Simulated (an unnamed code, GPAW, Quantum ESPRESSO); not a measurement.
# The valence band of ZnO as photoemission sees it, part 7 of 8

What would valence photoemission of ZnO look like, and what sets its shape?

What experiments report for this system:
- Band energy, valence band maximum binding energy from linear extrapolation of XPS edge: 3.2 eV (XPS valence band; commercial powder drop-cast on glass; linear extrapolation of XPS edge; depends on Fermi level position and C 1s charge calibration). “XPS valence band observable light-responsive system for photocatalytic acid Red114 dye decomposition using a ZnO–Cu2O heterojunction”, 2024, pmc:11108845.
- Band energy, near-band-edge free-exciton emission peak: 3.34 eV (photoluminescence, 325 nm excitation; undoped bulk ZnO reference; 300 K; room-temperature free-exciton emission peak, not the band gap; undoped reference sample, not shown to be a bulk crystal). “Structural and Optical Characteristics of Highly UV-Blue Luminescent ZnNiO Nanoparticles Prepared by Sol–Gel Method”, 2020, pmc:7079612.
- Band energy, Zn 3d peak, binding energy below the Fermi level (EF from Au foil, some ambiguity as sample is insulating): 11 eV (valence-band photoemission; sintered polycrystalline bulk, scraped in situ; similar spectrum for 10% Co doping; 300 K; Fermi-level reference ambiguous because sample is insulating; one value quoted jointly for ZnO and Zn0.9Co0.1O; semicore photoemission peak). “Electronic structures of Zn1-xCoxO using photoemission and x-ray absorption spectroscopy”, 2003, arxiv:cond-mat/0307524.

unnamed code, Quantum ESPRESSO 7.5 and GPAW 26.7.0; DFT, LDA, plane-wave PAW, default files, scalar-relativistic (the session's first sound run).

So far, gap on the path (eV): step 2 (self-consistent run, DOS and bands, LDA) 0.736; step 7 (Quantum ESPRESSO: bands) 0.744.

### 8. GPAW, plane waves

This step: DFT, LDA, PAW datasets of GPAW, plane waves, scalar-relativistic (GPAW 26.7.0).

GPAW, with its own PAW datasets and plane waves, is a further check on the main run's cell.

Input file run.py:

```python
import json
import numpy as np
from ase import Atoms
from ase.parallel import paropen
from gpaw import GPAW, PW, FermiDirac, Mixer, MixerDif, setup_paths

atoms = Atoms(['Zn', 'Zn', 'O', 'O'],
              cell=[[3.249308, 0.0, 0.0], [-1.624654, 2.813983, 0.0], [0.0, 0.0, 5.205709]],
              scaled_positions=[[0.666667, 0.333333, 0.0], [0.333333, 0.666667, 0.5], [0.333333, 0.666667, 0.87901], [0.666667, 0.333333, 0.37901]],
              pbc=(True, True, True))
params = dict(mode=PW(500),
              xc='LDA',
              kpts={'size': (12, 12, 6), 'gamma': True},
              occupations=FermiDirac(0.02),
              nbands=-12,
              maxiter=200,
              txt='gs.txt')
atoms.calc = calc = GPAW(**params)
atoms.get_potential_energy()
ef = calc.get_fermi_level()
nk, ns = len(calc.get_ibz_k_points()), calc.get_number_of_spins()
out = dict(free=atoms.get_potential_energy(force_consistent=True), ef=ef, nel=calc.get_number_of_electrons(), cell=atoms.cell[:], frac=atoms.get_scaled_positions(wrap=False),
           eig=[[calc.get_eigenvalues(k, s) for k in range(nk)] for s in range(ns)], forces=atoms.get_forces(apply_constraint=False))
dense = calc.fixed_density(kpts={'size': (12, 12, 8), 'gamma': True}, txt='dos.txt')
out['eig_dense'] = [[dense.get_eigenvalues(k, s) for k in range(len(dense.get_ibz_k_points()))] for s in range(ns)]
dos = dense.dos(shift_fermi_level=False)
e = ef + np.arange(-28, 12, 0.05)
out['e'], out['dos'] = e - ef, dos.raw_dos(e, width=0.1)
kpts = [[0.0, 0.0, 0.0], [0.05, 0.0, 0.0], [0.1, 0.0, 0.0], [0.15, 0.0, 0.0], ..., [0.333333, 0.333333, 0.0]]  # list cut here
bands = calc.fixed_density(kpts=kpts, symmetry='off', txt='bands.txt', convergence={'bands': -3})
out['band_e'] = [[bands.get_eigenvalues(k, s) for k in range(len(kpts))] for s in range(ns)]
with paropen('out.json', 'w') as f:
    json.dump(out, f, default=lambda a: a.tolist())
```

The run is started by

```bash
$ OMP_NUM_THREADS=1 mpirun -n 4 gpaw python run.py > run.log
```

Numbers of over 12 decimals in the logs are rounded to 6 here.

The log of the run:

```text
__  _  _
 | _ |_)|_||  |
 |__||  | ||/\| - 26.7.0

units:  Angstrom and eV
cores:  4
OpenMP: True

Versions:

Paths:

Git-hashes:

OMP_NUM_THREADS: 1

Environment variables:
  GPAW_CPUPY:          False
  GPAW_DEBUG:          False
  GPAW_MPI_BACKEND:    cgpaw
  GPAW_MPI_OPTIONS:    None
  GPAW_NO_C_EXTENSION: False
  GPAW_NO_GPU_MPI:     False
  GPAW_TRACE:          False
  GPAW_USE_GPUS:       False

Input parameters:
  mode=PW(ecut=500.0),
  kpts=MonkhorstPack(size=(12, 12, 6), gamma=True),
  maxiter=200,
  nbands=-12,
  occupations=Occupations(name='fermi-dirac', width=0.02, fixmagmom=False),
  xc=XC(name='LDA')

Diagonalizing LCAO Hamiltonian
Converting LCAO to pw mode

        O

        Zn

           O

           Zn

Atoms  # Å, Bohr magnetons
|   | symbol |         x |        y |        z |    initial magnetic moments |
|---|--------|-----------|----------|----------|-----------------------------|
| 0 |     Zn |  1.624656 | 0.937993 | 0.000000 | ( 0.0000,  0.0000,  0.0000) |
| 1 |     Zn | -0.000002 | 1.875990 | 2.602854 | ( 0.0000,  0.0000,  0.0000) |
| 2 |      O | -0.000002 | 1.875990 | 4.575870 | ( 0.0000,  0.0000,  0.0000) |
| 3 |      O |  1.624656 | 0.937993 | 1.973016 | ( 0.0000,  0.0000,  0.0000) |

Unit cell  # Å
| periodic |         x |        y |        z |  lengths |     angles |
|----------|-----------|----------|----------|----------|------------|
|      yes |  3.249308 | 0.000000 | 0.000000 | 3.249308 |  90.000000 |
|      yes | -1.624654 | 2.813983 | 0.000000 | 3.249308 |  90.000000 |
|      yes |  0.000000 | 0.000000 | 5.205709 | 5.205709 | 120.000002 |

Number of symmetries: 1
Symmetry operations  # r_c * U_cc + t_c -> r_c
|   | kind |            matrix            |
|---|------|------------------------------|
| 0 |  E   |  1, 0, 0,  0, 1, 0,  0, 0, 1 |

BZ-sampling:
  Number of BZ points: 864
  Number of IBZ points: 436

  Monkhorst-Pack size: [12, 12, 6]
  Monkhorst-Pack shift: [0.041667, 0.041667, 0.083333]

K-points  # in reciprocal-cell coordinates
|     |                                coordinates |     weight |
|-----|--------------------------------------------|------------|
|   0 | ( -0.00000000,  -0.00000000,   0.00000000) | 0.00115741 |
|   1 | ( -0.00000000,  -0.00000000,   0.16666667) | 0.00231481 |
|   2 | ( -0.00000000,  -0.00000000,   0.33333333) | 0.00231481 |
|   3 | ( -0.00000000,  -0.00000000,   0.50000000) | 0.00115741 |
|   4 | ( -0.00000000,   0.08333333,  -0.33333333) | 0.00231481 |
|   5 | ( -0.00000000,   0.08333333,  -0.16666667) | 0.00231481 |
|   6 | ( -0.00000000,   0.08333333,   0.00000000) | 0.00231481 |
|   7 | ( -0.00000000,   0.08333333,   0.16666667) | 0.00231481 |
|   8 | ( -0.00000000,   0.08333333,   0.33333333) | 0.00231481 |
|   9 | ( -0.00000000,   0.08333333,   0.50000000) | 0.00231481 |
| ... |                                            |            |
| 435 | (  0.50000000,   0.50000000,   0.50000000) | 0.00115741 |

Plane wave coefficients: 1224
Cutoff: 500.0 eV

Spin-components: 1 (collinear spins)
Bands:           30
Projectors:      22
Spin-degeneracy: 2
Datatype:        complex128

  Storage: CPU
  Wave functions: 253_856_640 bytes (63_464_160 per core)
  Projectors: 203_085_312 bytes (50_771_328 per core)

Parallelization:
  kpt:    4
  domain: 1
  band:   1

Density:
  Valence electrons: 36.0
  Components: 1
  Grid points: [18 18 27]
  Charge: 0.0  # |e|

Potential:
  Grid points: [18 18 27]

species:
  Zn:
    name:    Zinc
    Z:       30.0
    valence: 12
    core:    18
    charge:  0.0  # [|e|]
    file:    Zn.LDA.gz
    compensation charges:
      type: gauss
      rc: 0.37  # [Å]
      lmax: 2
    cutoffs:
      filter: 2.14  # [Å]
      core: 2.28  # [Å]
    projectors
    | kind |    occ | energy [eV] | rcut [Å] |
    |------|--------|-------------|----------|
    |   4s |  2.000 |      -6.218 |    1.286 |
    |   4p |  0.000 |      -1.230 |    1.270 |
    |   3d | 10.000 |     -10.426 |    1.180 |
    |    s |        |      20.994 |    1.286 |
    |    p |        |      25.981 |    1.270 |
    |    d |        |      16.786 |    1.180 |

    Using partial waves for Zn as LCAO basis

  O:
    name:    Oxygen
    Z:       8.0
    valence: 6
    core:    2
    charge:  0.0  # [|e|]
    file:    O.LDA.gz
    compensation charges:
      type: gauss
      rc: 0.21  # [Å]
      lmax: 2
    cutoffs:
      filter: 1.17  # [Å]
      core: 0.83  # [Å]
    projectors
    | kind |    occ | energy [eV] | rcut [Å] |
    |------|--------|-------------|----------|
    |   2s |  2.000 |     -23.752 |    0.688 |
    |   2p |  4.000 |      -9.195 |    0.598 |
    |    s |        |       3.459 |    0.688 |
    |    p |        |      18.016 |    0.598 |
    |    d |        |       0.000 |    0.619 |

    Using partial waves for O as LCAO basis

Reference energy: -101631.619544  # eV

eigensolver:
  PPCG
  Converge bands: occupied
  niter=2

density mixing:
  MSR1-Mixer
  Pratt-step length: 0.05
  Maximum mixing coefficient: 0.75
  Old densities: 10
  SVD Regularization: 0.005
  Good broyden scale: 1.0
  Trust region scale: 1.0
  Backstep threshold: 4.0
  History deletion threshold: 6.0
  Fourier metric: weight=20.0, sigma=0.015

occupation numbers:
  Fermi-Dirac:
    width: 0.0200  # eV

poisson solver:
  ecut: 4000.0  # eV

xc functional:
  name: None

convergence criteria:
- Maximum [total energy] change in last 3 cyles: 0.0005 eV / valence electron
- Maximum integral of absolute [dens]ity change: 0.0001 electrons / valence electron
- Maximum integral of absolute [eigenst]ate change: 4e-08 eV^2 / valence electron
maximum number of iterations: 200

SCF iterations
|iter     |      energy | eigst |  dens |
|---------|-------------|-------|-------|
|iter:   1|  -23.692585 | +0.06 |       |
|iter:   2|  -22.921962 | -1.63 | -1.01 |
|iter:   3|  -21.017104 | -0.72 | -1.06 |
|iter:   4|  -20.987983 | -3.29 | -1.63 |
|iter:   5|  -20.978011 | -3.07 | -1.89 |
|iter:   6|  -20.977994c| -4.68 | -3.04 |
|iter:   7|  -20.978016c| -5.74 | -3.43 |
|iter:   8|  -20.978020c| -6.62 | -3.75 |
|iter:   9|  -20.978020c| -7.87c| -5.02c|

Converged in 9 steps
Energy contributions relative to reference atoms: (reference = -101631.619544)

Energy contributions:
  Kinetic:          29.351755
  Coulomb:         -24.472858
  Zero:             -0.076545
  External:          0.000000
  Xc:              -25.780373
  Entropy:          -0.000000
  Spinorbit:         0.000000
  ----------------------------
  Free energy:     -20.978020
  Extrapolated:    -20.978020

dipole moment: (0.000024, -0.000013, -8.252214)  # |e|*Ang

Fermi level: 3.829
Eigenvalues  # (at kpt = [-0.000, -0.000, 0.000])
| band index |      eig [eV] | occ [0-2] |
|------------|---------------|-----------|
|          0 |       -14.379 |     2.000 |
|        ... |               |           |
|         10 |        -0.872 |     2.000 |
|         11 |        -0.872 |     2.000 |
|         12 |        -0.598 |     2.000 |
|         13 |         2.658 |     2.000 |
|         14 |         2.658 |     2.000 |
|         15 |         3.406 |     2.000 |
|         16 |         3.476 |     2.000 |
|         17 |         3.476 |     2.000 |
|         18 |         4.181 |     0.000 |
|         19 |         8.532 |     0.000 |
|         20 |        11.598 |     0.000 |
|         21 |        16.112 |     0.000 |
|         22 |        16.112 |     0.000 |
|         23 |        17.355 |     0.000 |
|         24 |        17.389 |     0.000 |
|         25 |        17.389 |     0.000 |
|        ... |               |           |
|         29 |        23.135 |     0.000 |

Gap: 0.705 eV
Transition (v -> c):
  (s=0, k=0, n=17, [-0.00, -0.00, 0.00]) -> (s=0, k=0, n=18, [-0.00, -0.00, 0.00])
No difference between direct/indirect transitions

Forces  # eV/Ang
|        x |        y |        z |
|----------|----------|----------|
| -0.00001 |  0.00001 | -0.04686 |  # Zn   0
|  0.00001 | -0.00001 | -0.04722 |  # Zn   1
|  0.00001 | -0.00001 |  0.06242 |  # O    2
| -0.00001 |  0.00001 |  0.03156 |  # O    3

  Forces:   0.392  #

Max RSS: 451.656  # MiB
```

This step gave:

| Property | Result |
| --- | --- |
| free energy | -20.98 eV |
| Fermi energy | 3.829 eV |
| gap on the path | 0.7043 eV |
| least direct gap on the path | 0.7053 eV |
| valence top on path | 0.001 eV |
| gap from the DOS mesh | 0.7053 eV |

Electronic bands along the path, in eV, zero at the valence-band maximum; v1 is the highest filled band, c1 the lowest empty one:

| point | v4 | v3 | v2 | v1 | c1 | c2 |
| --- | --- | --- | --- | --- | --- | --- |
| Γ | -0.82 | -0.07 | 0.00 | 0.00 | 0.70 | 5.06 |
| M | -2.86 | -2.30 | -1.30 | -0.83 | 5.65 | 6.70 |
| K | -3.55 | -1.94 | -1.94 | -1.73 | 7.51 | 7.56 |
| Γ | -0.82 | -0.07 | 0.00 | 0.00 | 0.70 | 5.06 |
| A | -0.40 | -0.40 | -0.40 | -0.40 | 3.37 | 3.37 |
| L | -1.52 | -1.52 | -1.36 | -1.36 | 5.57 | 5.57 |
| H | -2.72 | -2.72 | -1.24 | -1.24 | 7.84 | 7.84 |
| A | -0.40 | -0.40 | -0.40 | -0.40 | 3.37 | 3.37 |
| jump to L | -1.52 | -1.52 | -1.36 | -1.36 | 5.57 | 5.57 |
| M | -2.86 | -2.30 | -1.30 | -0.83 | 5.65 | 6.70 |
| jump to H | -2.72 | -2.72 | -1.24 | -1.24 | 7.84 | 7.84 |
| K | -3.55 | -1.94 | -1.94 | -1.73 | 7.51 | 7.56 |

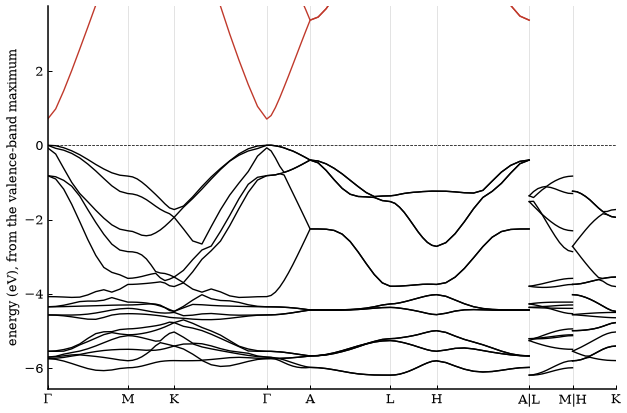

Electronic bands along the path; lines of filled and empty bands in two colours.

The DOS has structure finer than the step of the table below, so its rows give means over 1 eV, whole bins alone (the curve runs from -19 to 7.9 eV). Peaks (eV: height): -17.0: 9.48, -6.0: 9.39, -5.5: 15.1, -4.4: 19.3, -3.8: 4.72, -1.2: 5.54.

The DOS by E, zero at the valence-band maximum; means over each step:

```
E (eV)  DOS (states/eV/cell)
   -18                 0.349
   -17                  3.65
   -16                     0
   -15                     0
   -14                     0
   -13                     0
   -12                     0
   -11                     0
   -10                     0
    -9                     0
    -8                     0
    -7                     0
    -6                  6.09
    -5                  8.04
    -4                  7.62
    -3                  2.39
    -2                  3.13
    -1                  4.09
     0                 0.626
     1                0.0212
     2                 0.104
     3                 0.251
     4                 0.427
     5                 0.858
     6                  1.12
     7                  1.13
```

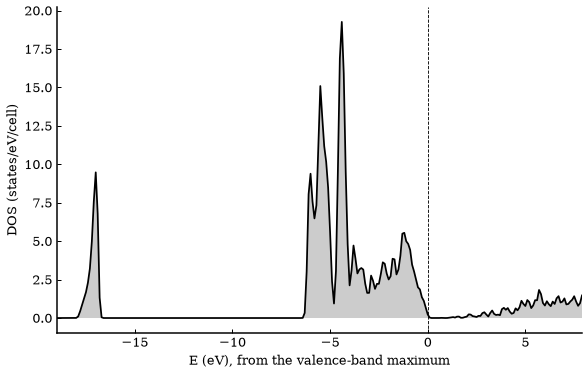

DOS against E.

(Part 7 of 8 ends here.)

[Logs are printed without paths, hosts, clocks, repeated set-up lines and the standing remarks that a program may print on its own settings, such as how far it seeks lower states.]

[Hosts, paths, dates, database ids (printed as entryN), source tags and the programs' standing remarks are cut or masked in the printed files.]

[Maps of the electrostatic potential energy from the unnamed code leave out the sawtooth potential of an applied field or a dipole correction, so their vacuum need not be flat; work functions include it.]

[Peak lists hold at most the 14 tallest peaks of each spectrum; further lines can be left out.]
